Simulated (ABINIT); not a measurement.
## A GW chain in ABINIT: CsI (Pm-3m)

Wanted: ground state, empty states, screening and self-energy for CsI (Pm-3m).

Main program and level: ABINIT 10.8.3; LDA and many-body steps on it, plane waves.

## Step 1: Starting point

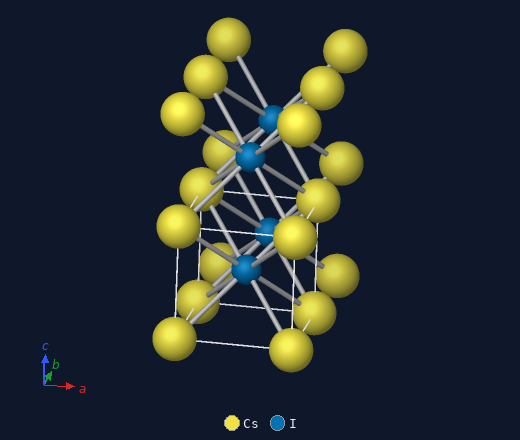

Start, viewed slightly off an axis; caesium yellow, iodine blue. 1×2×2 cells are drawn. Some periodic images of atoms are drawn too.

The cell and positions come from the Crystallography Open Database and are kept as given unless a step says otherwise. Spin-orbit coupling is left out unless a step names it.

## Step 2: Ground state

This step: ABINIT 10.8.3; DFT, LDA, plane waves, norm-conserving pseudopotentials.

The ground-state density comes first.

run.abi

```
acell 3*1.0 Angstrom
rprim 
  4.566700000000 0.000000000000 0.000000000000
  0.000000000000 4.566700000000 0.000000000000
  0.000000000000 0.000000000000 4.566700000000
ntypat 2
znucl 55 53
natom 2
typat 1 2
xred 
  0.000000000000 0.000000000000 0.000000000000
  0.500000000000 0.500000000000 0.500000000000
pp_dirpath "pseudos"
pseudos "Cs.upf, I.upf"
ecut 31
ngkpt 4 4 4
nshiftk 1
shiftk 0 0 0
kptopt 1
chksymbreak 0
nband 13
occopt 1
tolvrs 1e-10
nstep 60
prtwf 0
optforces 0
optstress 0
indata_prefix "in"
outdata_prefix "out"
tmpdata_prefix "tmp"
```

Started as:

```
> OMP_NUM_THREADS=1 mpirun -n 4 abinit run.abi > log
```

Numbers of over 12 decimals in the logs are rounded to 6 here.

Log:

```text
.Version 10.8.3 of ABINIT. v10.8.2 released Aug 2026.

 Symmetries : space group Pm -3 m (#221); Bravais cP (primitive cubic)
================================================================================
 Values of the parameters that define the memory need of the present run
     intxc =       0    ionmov =       0      iscf =       7    lmnmax =       8
     lnmax =       8     mgfft =      45  mpssoang =       4    mqgrid =    3001
     natom =       2  nloc_mem =       1    nspden =       1   nspinor =       1
    nsppol =       1      nsym =      48    n1xccc =    2501    ntypat =       2
    occopt =       1   xclevel =       1
-    mband =          13        mffmem =           1         mkmem =           3
       mpw =        5320          nfft =       91125          nkpt =          10
================================================================================
  Rough estimation (10% accuracy) of disk space for files :
================================================================================

--------------------------------------------------------------------------------
------------- Echo of variables that govern the present computation ------------
--------------------------------------------------------------------------------
 -outvars: echo values of preprocessed input variables --------
            acell      1.8897261259E+00  1.8897261259E+00  1.8897261259E+00 Bohr

      chksymbreak           0
             ecut      3.10000000E+01 Hartree
-          fftalg         312

              ixc       -1012
              kpt      0.00000000E+00  0.00000000E+00  0.00000000E+00
                       2.50000000E-01  0.00000000E+00  0.00000000E+00
                       5.00000000E-01  0.00000000E+00  0.00000000E+00
                       2.50000000E-01  2.50000000E-01  0.00000000E+00
                       5.00000000E-01  2.50000000E-01  0.00000000E+00
                       5.00000000E-01  5.00000000E-01  0.00000000E+00
                       2.50000000E-01  2.50000000E-01  2.50000000E-01
                       5.00000000E-01  2.50000000E-01  2.50000000E-01
                       5.00000000E-01  5.00000000E-01  2.50000000E-01
                       5.00000000E-01  5.00000000E-01  5.00000000E-01
         kptrlatt        4    0    0      0    4    0      0    0    4
          kptrlen      3.45192492E+01
P           mkmem           3
            natom           2
            nband          13
            ngfft          45      45      45
             nkpt          10
            nstep          60
             nsym          48
           ntypat           2
              occ      2.000000  2.000000  2.000000  2.000000  2.000000  2.000000
                       2.000000  2.000000  0.000000  0.000000  0.000000  0.000000
                       0.000000
        optforces           0
        optstress           0
            prtwf           0
            rprim      4.5667000000E+00  0.0000000000E+00  0.0000000000E+00
                       0.0000000000E+00  4.5667000000E+00  0.0000000000E+00
[...]
spgroup         221

           tolvrs      1.00000000E-10

             xred      0.0000000000E+00  0.0000000000E+00  0.0000000000E+00
[...]
znucl       55.00000   53.00000

================================================================================

 chkinp: Checking input parameters for consistency.

================================================================================
== DATASET  1 ==================================================================
-   mpi_nproc: 4, omp_nthreads: 1 (-1 if OMP is not activated)

--- !DatasetInfo
iteration_state: {dtset: 1, }
dimensions: {natom: 2, nkpt: 10, mband: 13, nsppol: 1, nspinor: 1, nspden: 1, mpw: 5320, }
cutoff_energies: {ecut:  31.0, pawecutdg:  -1.0, }
electrons: {nelect:   1.60000000E+01, charge:   0.00000000E+00, occopt:   1.00000000E+00, tsmear:   1.00000000E-02, }

 Real(R)+Recip(G) space primitive vectors, cartesian coordinates (Bohr,Bohr^-1):
 R(1)=  8.6298123  0.0000000  0.0000000  G(1)=  0.1158774  0.0000000  0.0000000
 R(2)=  0.0000000  8.6298123  0.0000000  G(2)=  0.0000000  0.1158774  0.0000000
 R(3)=  0.0000000  0.0000000  8.6298123  G(3)=  0.0000000  0.0000000  0.1158774
 Unit cell volume ucvol=  6.4269371E+02 bohr^3
 Angles (23,13,12)=  9.00000000E+01  9.00000000E+01  9.00000000E+01 degrees

 getcut: wavevector=  0.0000  0.0000  0.0000  ngfft=  45  45  45
         ecut(hartree)=     31.000   => boxcut(ratio)=   2.03425

--- Pseudopotential description ------------------------------------------------
- Cs Generated using ONCVPSP code by D. R. Hamann
- 55.00000   9.00000  201201                  znucl, zion, pspdat
12 -1012 3 -1 2328                            pspcod,pspxc,lmax,lloc,mmax
     nproj     2     2     2     2
  pspatm : epsatm=   21.68725381
         --- l  ekb(1:nproj) -->
[...]
pspatm: atomic psp has been read  and splines computed

- I Generated using ONCVPSP code by D. R. Hamann
- 53.00000   7.00000  180309                  znucl, zion, pspdat
12 -1012 2 -1 1182                            pspcod,pspxc,lmax,lloc,mmax
     nproj     2     2     2     0
  pspatm : epsatm=   17.18700033
         --- l  ekb(1:nproj) -->
[...]
2    4.094654    0.714134
 pspatm: atomic psp has been read  and splines computed

   6.21988066E+02                                ecore*ucvol(ha*bohr**3)
--------------------------------------------------------------------------------

_setup2: Arith. and geom. avg. npw (full set) are    5296.047    5296.008

================================================================================

--- !BeginCycle
iteration_state: {dtset: 1, }
solver: {iscf: 7, nstep: 60, nline: 4, wfoptalg: 0, }
tolerances: {tolvrs: 1.00E-10, }

     iter   Etot(hartree)      deltaE(h)  residm     vres2
 ETOT  1  -36.551302965490    -3.655E+01 1.536E-02 6.639E+01
 ETOT  2  -36.567811137688    -1.651E-02 1.413E-03 1.973E+00
 ETOT  3  -36.567904968200    -9.383E-05 6.802E-04 3.553E-01
 ETOT  4  -36.567923930794    -1.896E-05 2.493E-04 6.054E-03
 ETOT  5  -36.567924363243    -4.324E-07 1.382E-04 2.723E-05
 ETOT  6  -36.567924381809    -1.857E-08 6.628E-05 3.921E-07
 ETOT  7  -36.567924383322    -1.513E-09 2.705E-05 4.312E-08
 ETOT  8  -36.567924383469    -1.465E-10 2.088E-05 4.111E-10
 ETOT  9  -36.567924383484    -1.527E-11 5.351E-06 1.646E-10
 ETOT 10  -36.567924383486    -2.103E-12 7.317E-06 4.527E-12

 At SCF step   10       vres2   =  4.53E-12 < tolvrs=  1.00E-10 =>converged.

--- !ResultsGS
iteration_state: {dtset: 1, }
comment   : Summary of ground state results
lattice_vectors:
- [  8.6298123,   0.0000000,   0.0000000, ]
- [  0.0000000,   8.6298123,   0.0000000, ]
- [  0.0000000,   0.0000000,   8.6298123, ]
lattice_lengths: [   8.62981,    8.62981,    8.62981, ]
lattice_angles: [ 90.000,  90.000,  90.000, ] # degrees, (23, 13, 12)
lattice_volume:   6.4269371E+02
convergence: {deltae: -2.103E-12, res2:  4.527E-12, residm:  7.317E-06, diffor:  0.000E+00, }
etotal    :  -3.65679244E+01
entropy   :   0.00000000E+00
fermie    :   4.48929703E-02
cartesian_stress_tensor: null
pressure_GPa: null
xred      :
- [  0.0000E+00,   0.0000E+00,   0.0000E+00, Cs]
- [  5.0000E-01,   5.0000E-01,   5.0000E-01,  I]
cartesian_forces: null
force_length_stats: {min: null, max: null, mean: null, }

 Integrated electronic density in atomic spheres:
 ------------------------------------------------
 Atom  Sphere_radius  Integrated_density
    1        2.00000          4.46365716
    2        2.00000          2.91001893
================================================================================

 ----iterations are completed or convergence reached----

 Mean square residual over all n,k,spin=   77.325E-09; max=  73.166E-07
 reduced coordinates (array xred) for    2 atoms
       0.000000000000      0.000000000000      0.000000000000
       0.500000000000      0.500000000000      0.500000000000
 rms dE/dt=  0.0000E+00; max dE/dt=  0.0000E+00; dE/dt below (all hartree)
    1       0.000000000000      0.000000000000      0.000000000000
    2       0.000000000000      0.000000000000      0.000000000000

 cartesian coordinates (angstrom) at end:
    1      0.000000     0.000000     0.000000
    2      2.283350     2.283350     2.283350
 length scales=  1.889726125908  1.889726125908  1.889726125908 bohr
              =  1.000000000000  1.000000000000  1.000000000000 angstroms
 prteigrs : about to open file out_EIG
 Fermi (or HOMO) energy (hartree) =   0.04489   Average Vxc (hartree)=  -0.30224
 Eigenvalues (hartree) for nkpt=  10  k points:
 kpt#   1, nband= 13, wtk=  0.01563, kpt=  0.0000  0.0000  0.0000 (reduced coord)
  -0.70512   -0.35072   -0.21357   -0.21357   -0.21357    0.04165    0.04165    0.04165
   0.17439    0.19144    0.19144    0.32851    0.32851
 prteigrs : prtvol=0 or 1, do not print more k-points.

--- !EnergyTerms
iteration_state     : {dtset: 1, }
comment             : Components of total free energy in Hartree
kinetic             :  8.32094498318292E+00
hartree             :  4.03842975830660E+00
xc                  : -1.08595250136656E+01
Ewald energy        : -2.72249608835930E+01
psp_core            :  9.67783030749787E-01
local_psp           : -1.72078403199149E+01
non_local_psp       :  5.39724406144811E+00
total_energy        : -3.65679243834861E+01
total_energy_eV     : -9.95063914612867E+02
band_energy         : -3.29455891553806E+00

== END DATASET(S) ==============================================================
================================================================================

 -outvars: echo values of variables after computation  --------
           etotal     -3.6567924383E+01
            nband          13
             nkpt          10
          spgroup         221
 [... the other variables as echoed above ...]

 Calculation completed.
```

Wall time 16 s (4 MPI ranks of Arm Neoverse N1, shared host); peak memory 0.31 GiB; 62 s of CPU time.

This step gave:

- total energy: -995.0639 eV
- gap: 3.524 eV
- k of the valence top: 0.5, 0.5, 0
- k of the conduction bottom: 0, 0, 0
- least direct gap: 3.612 eV

The gap is indirect, with the least direct gap 0.09 eV higher.

## Step 3: Bands along the symmetry lines

Levels along a band path, at the cheap level, show where the edges lie and whether the meshes to come will hold them.

run.abi

```
acell 3*1.0 Angstrom
rprim 
  4.566700000000 0.000000000000 0.000000000000
  0.000000000000 4.566700000000 0.000000000000
  0.000000000000 0.000000000000 4.566700000000
ntypat 2
znucl 55 53
natom 2
typat 1 2
xred 
  0.000000000000 0.000000000000 0.000000000000
  0.500000000000 0.500000000000 0.500000000000
pp_dirpath "pseudos"
pseudos "Cs.upf, I.upf"
ecut 31
iscf -2
irdden 1
kptopt 0
nkpt 50
kpt 
  0.00000000 0.00000000 0.00000000
  0.00000000 0.06250000 0.00000000
  0.00000000 0.12500000 0.00000000
  0.00000000 0.18750000 0.00000000
  0.00000000 0.25000000 0.00000000
  0.00000000 0.31250000 0.00000000
  0.00000000 0.37500000 0.00000000
  0.00000000 0.43750000 0.00000000
  0.00000000 0.50000000 0.00000000
  0.06250000 0.50000000 0.00000000
  0.12500000 0.50000000 0.00000000
  0.18750000 0.50000000 0.00000000
  0.25000000 0.50000000 0.00000000
  0.31250000 0.50000000 0.00000000
  0.37500000 0.50000000 0.00000000
  0.43750000 0.50000000 0.00000000
  0.50000000 0.50000000 0.00000000
  0.43750000 0.43750000 0.00000000
  0.37500000 0.37500000 0.00000000
  0.31250000 0.31250000 0.00000000
  0.25000000 0.25000000 0.00000000
  0.18750000 0.18750000 0.00000000
  0.12500000 0.12500000 0.00000000
  0.06250000 0.06250000 0.00000000
  0.00000000 0.00000000 0.00000000
  0.06250000 0.06250000 0.06250000
  0.12500000 0.12500000 0.12500000
  0.18750000 0.18750000 0.18750000
  0.25000000 0.25000000 0.25000000
  0.31250000 0.31250000 0.31250000
  0.37500000 0.37500000 0.37500000
  0.43750000 0.43750000 0.43750000
  0.50000000 0.50000000 0.50000000
  0.43750000 0.50000000 0.43750000
  0.37500000 0.50000000 0.37500000
  0.31250000 0.50000000 0.31250000
  0.25000000 0.50000000 0.25000000
  0.18750000 0.50000000 0.18750000
  0.12500000 0.50000000 0.12500000
  0.06250000 0.50000000 0.06250000
  0.00000000 0.50000000 0.00000000
  0.50000000 0.50000000 0.50000000
  0.50000000 0.50000000 0.43750000
  0.50000000 0.50000000 0.37500000
  0.50000000 0.50000000 0.31250000
  0.50000000 0.50000000 0.25000000
  0.50000000 0.50000000 0.18750000
  0.50000000 0.50000000 0.12500000
  0.50000000 0.50000000 0.06250000
  0.50000000 0.50000000 0.00000000
istwfk *1
nband 15
nbdbuf 2
tolwfr 1e-08
nstep 40
prtwf 0
prtvol 0
indata_prefix "in"
outdata_prefix "out"
tmpdata_prefix "tmp"
```

Log:

```text
.Version 10.8.3 of ABINIT. v10.8.2 released Aug 2026.

 Symmetries : space group Pm -3 m (#221); Bravais cP (primitive cubic)
[... echo of the input left out ...]
== DATASET  1 ==================================================================
-   mpi_nproc: 4, omp_nthreads: 1 (-1 if OMP is not activated)

--- !DatasetInfo
iteration_state: {dtset: 1, }
dimensions: {natom: 2, nkpt: 50, mband: 15, nsppol: 1, nspinor: 1, nspden: 1, mpw: 5400, }
cutoff_energies: {ecut:  31.0, pawecutdg:  -1.0, }
electrons: {nelect:   1.60000000E+01, charge:   0.00000000E+00, occopt:   1.00000000E+00, tsmear:   1.00000000E-02, }

 Real(R)+Recip(G) space primitive vectors, cartesian coordinates (Bohr,Bohr^-1):
 R(1)=  8.6298123  0.0000000  0.0000000  G(1)=  0.1158774  0.0000000  0.0000000
 R(2)=  0.0000000  8.6298123  0.0000000  G(2)=  0.0000000  0.1158774  0.0000000
 R(3)=  0.0000000  0.0000000  8.6298123  G(3)=  0.0000000  0.0000000  0.1158774
 Unit cell volume ucvol=  6.4269371E+02 bohr^3
 Angles (23,13,12)=  9.00000000E+01  9.00000000E+01  9.00000000E+01 degrees

 getcut: wavevector=  0.0000  0.0000  0.0000  ngfft=  45  45  45
         ecut(hartree)=     31.000   => boxcut(ratio)=   2.03425

--- Pseudopotential description ------------------------------------------------
- Cs Generated using ONCVPSP code by D. R. Hamann
- 55.00000   9.00000  201201                  znucl, zion, pspdat
12 -1012 3 -1 2328                            pspcod,pspxc,lmax,lloc,mmax
     nproj     2     2     2     2
  pspatm : epsatm=   21.68725381
         --- l  ekb(1:nproj) -->
             0    6.247599    0.778427
             1    6.343167    0.797067
             2    3.778962    0.917083
[...]
pspatm: atomic psp has been read  and splines computed

- I Generated using ONCVPSP code by D. R. Hamann
- 53.00000   7.00000  180309                  znucl, zion, pspdat
12 -1012 2 -1 1182                            pspcod,pspxc,lmax,lloc,mmax
     nproj     2     2     2     0
  pspatm : epsatm=   17.18700033
         --- l  ekb(1:nproj) -->
[...]
pspatm: atomic psp has been read  and splines computed

--------------------------------------------------------------------------------

================================================================================
 prteigrs : about to open file out_EIG
 Non-SCF case, kpt    1 (  0.00000  0.00000  0.00000), residuals and eigenvalues=
  7.41E-09  7.78E-09  3.68E-09  5.34E-09  4.90E-09  3.58E-09  5.44E-09  8.18E-09
  5.53E-09  3.30E-09  9.59E-09  8.47E-09  9.68E-09  2.54E-08  2.38E-06
 -7.0512E-01 -3.5072E-01 -2.1357E-01 -2.1357E-01 -2.1357E-01  4.1655E-02
  4.1655E-02  4.1655E-02  1.7439E-01  1.9144E-01  1.9144E-01  3.2851E-01
[...]
Non-SCF case, kpt    2 (  0.00000  0.06250  0.00000), residuals and eigenvalues=
  9.01E-09  8.62E-09  8.49E-09  2.23E-09  7.77E-09  8.88E-09  7.24E-09  8.80E-09
[...]
9.92E-09  8.27E-09  4.15E-09  4.05E-09  8.19E-09  8.80E-09  7.61E-09  7.28E-09
  7.53E-09  4.63E-09  5.06E-09  8.04E-09  7.55E-09  9.18E-09  3.04E-08
[...]
Non-SCF case, kpt   49 (  0.50000  0.50000  0.06250), residuals and eigenvalues=
[...]
Non-SCF case, kpt   50 (  0.50000  0.50000  0.00000), residuals and eigenvalues=
[...]
-7.0335E-01 -3.4451E-01 -2.2774E-01 -2.2774E-01 -2.0957E-01  1.2860E-02
  1.2860E-02  4.4893E-02  1.9197E-01  2.1882E-01  2.6505E-01  2.6505E-01
[...]
--- !ResultsGS
iteration_state: {dtset: 1, }
comment   : Summary of ground state results
lattice_vectors:
- [  8.6298123,   0.0000000,   0.0000000, ]
- [  0.0000000,   8.6298123,   0.0000000, ]
- [  0.0000000,   0.0000000,   8.6298123, ]
lattice_lengths: [   8.62981,    8.62981,    8.62981, ]
lattice_angles: [ 90.000,  90.000,  90.000, ] # degrees, (23, 13, 12)
lattice_volume:   6.4269371E+02
convergence: {deltae:  0.000E+00, res2:  0.000E+00, residm:  9.965E-09, diffor:  0.000E+00, }
etotal    :  -3.65679244E+01
entropy   :   0.00000000E+00
fermie    :   4.48929703E-02
cartesian_stress_tensor: null
pressure_GPa: null
xred      :
- [  0.0000E+00,   0.0000E+00,   0.0000E+00, Cs]
- [  5.0000E-01,   5.0000E-01,   5.0000E-01,  I]
cartesian_forces: null
force_length_stats: {min: null, max: null, mean: null, }

 Integrated electronic density in atomic spheres:
 ------------------------------------------------
 Atom  Sphere_radius  Integrated_density
[...]
================================================================================

 ----iterations are completed or convergence reached----

 Mean square residual over all n,k,spin=   71.830E-10; max=  99.650E-10
 reduced coordinates (array xred) for    2 atoms
       0.000000000000      0.000000000000      0.000000000000
       0.500000000000      0.500000000000      0.500000000000

 cartesian coordinates (angstrom) at end:
    1      0.000000     0.000000     0.000000
    2      2.283350     2.283350     2.283350
 length scales=  1.889726125908  1.889726125908  1.889726125908 bohr
              =  1.000000000000  1.000000000000  1.000000000000 angstroms
 prteigrs : about to open file out_EIG
 Eigenvalues (hartree) for nkpt=  50  k points:
 kpt#   1, nband= 15, wtk=  1.00000, kpt=  0.0000  0.0000  0.0000 (reduced coord)
[...]
kpt#   2, nband= 15, wtk=  1.00000, kpt=  0.0000  0.0625  0.0000 (reduced coord)
[...]
kpt#   3, nband= 15, wtk=  1.00000, kpt=  0.0000  0.1250  0.0000 (reduced coord)
[...]
kpt#  49, nband= 15, wtk=  1.00000, kpt=  0.5000  0.5000  0.0625 (reduced coord)
  -0.70332   -0.34437   -0.22758   -0.22758   -0.21013    0.01218    0.01218    0.04228
   0.19475    0.22325    0.26572    0.26572    0.38597    0.38598    0.39419
 kpt#  50, nband= 15, wtk=  1.00000, kpt=  0.5000  0.5000  0.0000 (reduced coord)
  -0.70335   -0.34451   -0.22774   -0.22774   -0.20957    0.01286    0.01286    0.04489
   0.19197    0.21882    0.26505    0.26505    0.38700    0.38729    0.39435

== END DATASET(S) ==============================================================
================================================================================

 -outvars: echo values of variables after computation  --------
            nband          15
             nkpt          50
          spgroup         221
 [... the other variables as echoed above ...]

 Calculation completed.
```

Elapsed: 41 s, on 4 MPI ranks; peak memory 0.32 GiB; 2.7 min of CPU time.

This step gave:

* gap: 3.524 eV
* k of the valence top: 0.5, 0.5, 0
* k of the conduction bottom: 0, 0, 0
* least direct gap: 3.612 eV

The gap is 3.524 eV, as in the run before at this level.

The electronic bands at the labelled points (eV, zero at the top of the highest filled band; v1 is the highest filled band, c1 the lowest empty one):

```
    point     v4     v3     v2     v1    c1    c2    c3    c4
        Γ  -7.03  -0.09  -0.09  -0.09  3.52  3.99  3.99  7.72
        X  -6.97  -1.62  -0.25  -0.25  5.01  6.23  6.50  6.58
        M  -6.92  -0.87  -0.87   0.00  4.00  4.73  5.99  5.99
        Γ  -7.03  -0.09  -0.09  -0.09  3.52  3.99  3.99  7.72
        R  -7.30  -1.34  -1.34  -1.34  6.96  6.96  6.96  7.75
        X  -6.97  -1.62  -0.25  -0.25  5.01  6.23  6.50  6.58
jump to R  -7.30  -1.34  -1.34  -1.34  6.96  6.96  6.96  7.75
        M  -6.92  -0.87  -0.87   0.00  4.00  4.73  5.99  5.99
```

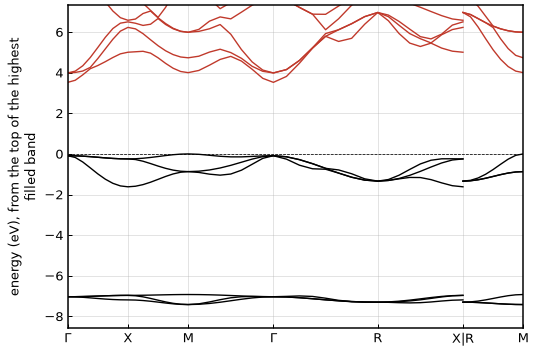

Electronic bands along the path; lines of filled and empty bands in two colours.

(Continued in part 2 of 2.)

[Paths, hosts, dates, memory and timing lines, banners, echoed tables and standing remarks are left out of the program output.]

[Logs are printed without paths, hosts, clocks, repeated set-up lines and the standing remarks that a program may print on its own settings, such as how far it seeks lower states.]

[Runs of the session that timed out or met a known fault of the program may be left out.]

[Hosts, paths, dates, database ids (printed as entryN), source tags and the programs' standing remarks are cut or masked in the printed files.]

[G0W0 gaps are taken among the corrected bands and points alone; a level outside them can change the order at an edge.]

[Where the unnamed code stands beside ABINIT at settings called matched, ABINIT's density can come from a denser mesh and the files from another edition; pairs whose starting gaps differed by over 0.03 eV were left out, so agreement reads better than it is.]
